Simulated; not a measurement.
**Run report: H₂, geometry relaxation**

System: H₂.
Method: RKS PBE0-D4/def2-TZVP.

Figures and captions count atoms from 1; the log counts them from 0 in places.

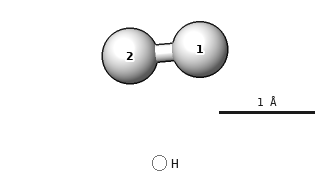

**Figure 1.** The input geometry (ball-and-stick view, seen at a tilt; atoms are numbered from 1 in the order of the input). Bond lengths as drawn: H–H 0.75 Å.

## Input
```yaml
crystal:
  periodic: [false, false, false]
  atoms:
    - {symbol: H, position_ang: [-0.168496, -0.109401, -2.003895]}
    - {symbol: H, position_ang: [0.039420, 0.029245, -1.300829]}
basis:
  gaussian: {orbitals: def2-TZVP}
hamiltonian: {xc: pbe0, dispersion: d4}
relax: {f_tol: 0.005, max_steps: 200}
```

Run on 2 threads of Arm Neoverse V1, 23 GiB of memory available, shared host.

Run as:
```bash
dft run in.yaml --threads 2 --pin off --events-out ev --progress --plain --max-ram 5222MiB
```

## Output
```
Functional definition: PBE0
  name "PBE0"
  cite "Adamo & Barone, J. Chem. Phys. 110, 6158 (1999) doi:10.1063/1.478522"
  cite "Perdew, Burke & Ernzerhof, Phys. Rev. Lett. 77, 3865 (1996) doi:10.1103/PhysRevLett.77.3865"
  parent pbe
  parameter a = 0.25
  parameter kappa = 0.804
  parameter beta = 0.06672455060314922
  exchange = (1 - a)*pbe_x(kappa = kappa, mu = beta*pi^2/3) + a*exact_x
  correlation = pbe_c(beta = beta)
88 factors; their error is unknown
mean field evaluation 1: about -31.7043 eV, gradient 5.1e0 eV
mean field evaluation 2: about -31.7889 eV, gradient 7.4e-1 eV
mean field evaluation 4: about -31.7886 eV, gradient 6.0e-2 eV
mean field evaluation 8: about -31.7887 eV, gradient 1.8e-5 eV
mean field -31.78865271 eV, -1.1682114401 hartree, gradient 1.7e-5 eV, S^2 0.000000; 0 other end points of the search recorded, 0 dependent functions left out
the calculation of the forces begins
reference -31.78866858 eV, -1.1682120230 hartree; 1, 1 occupied and 11, 11 virtual orbitals, 88 factors
relax step   1: F+E_penalty+E_count = -31.79025927 eV  Δ(F+E_penalty+E_count) = +0.000e0 eV  max|allowed force component| = 1.447e-3 eV/Å  Δτ_max = 0.0000 Å  (15 SCF iters, accepted)
Total energy: -31.79027513 eV, -1.1682710628 hartree
Atom 0 at    -0.168496    -0.109401    -2.003895 Å, force     0.000428     0.000285     0.001447 eV/Å
Atom 1 at     0.039420     0.029245    -1.300829 Å, force    -0.000428    -0.000285    -0.001447 eV/Å
Dipole moment:    -0.000000    -0.000000    -0.000000 e Å
```

## Results in brief

```tsv
quantity	value
outcome	converged
total energy	−31.7903 eV
mean-field energy	−31.7887 eV
dispersion energy	−0.0016 eV
SCF solution under orbital rotations	stable
largest force (length of the vector)	0.002 eV/Å
dipole moment	0.00 D
peak memory	0.21 GiB
```

## Notes

The input already met the tolerances, so nothing moved. 

Run time: the PBE0-D4/def2-TZVP relaxation behind this (2 atoms in its input) took 0.1 s of wall time on 2 threads of Arm Neoverse V1. The machine was shared, and the program was a development build.
